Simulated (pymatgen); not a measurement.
# Ni₃S₂: powder lines when the lattice is scaled

Ni₃S₂, trigonal, space group R3m (No. 160); a = 3.394 Å and c = 20.721 Å (computed by DFT). Kinematic patterns for Cu Kα₁ radiation (1.5406 Å), computed for this cell and for copies with all axes scaled by −1.0 % and +2.0 %.

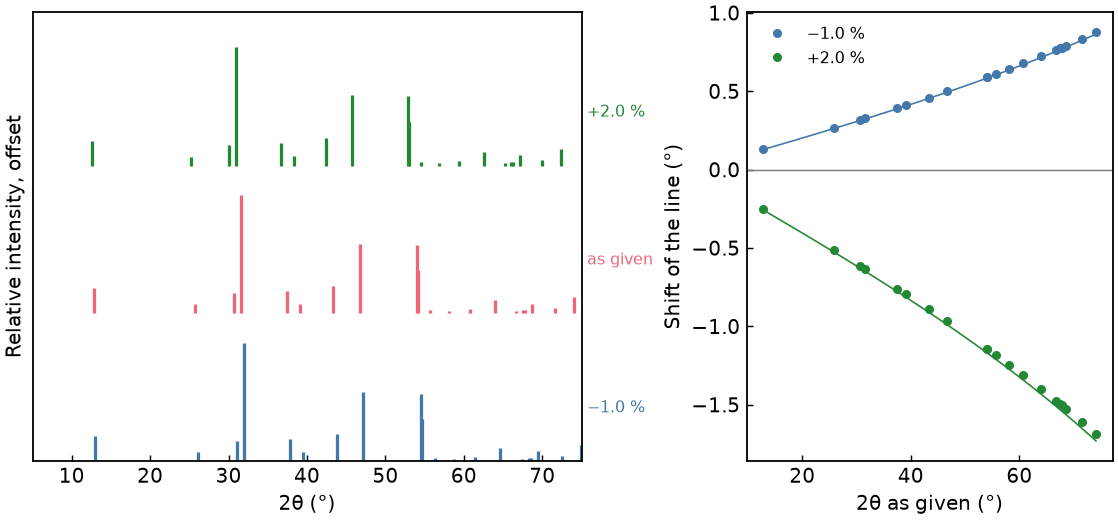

When every axis grows by 2.0 %, (003) at 12.81° moves by −0.25° and (208) at 74.11° by −1.69°. Differentiating Bragg's law gives Δ(2θ) = −2 tan θ · Δd/d (the curves on the right), so the same strain shifts lines at high angles most. That's why lattice constants are best taken from them. The structure is taken as given: this run doesn't tell whether it is the form that the compound takes at room conditions.

What the underlying runs cost (pymatgen, X-ray powder pattern, Ni3S2): 3 runs, 5 to 5.4 s each, on 1 thread of AMD EPYC 7R43 (Zen 3), shared host.
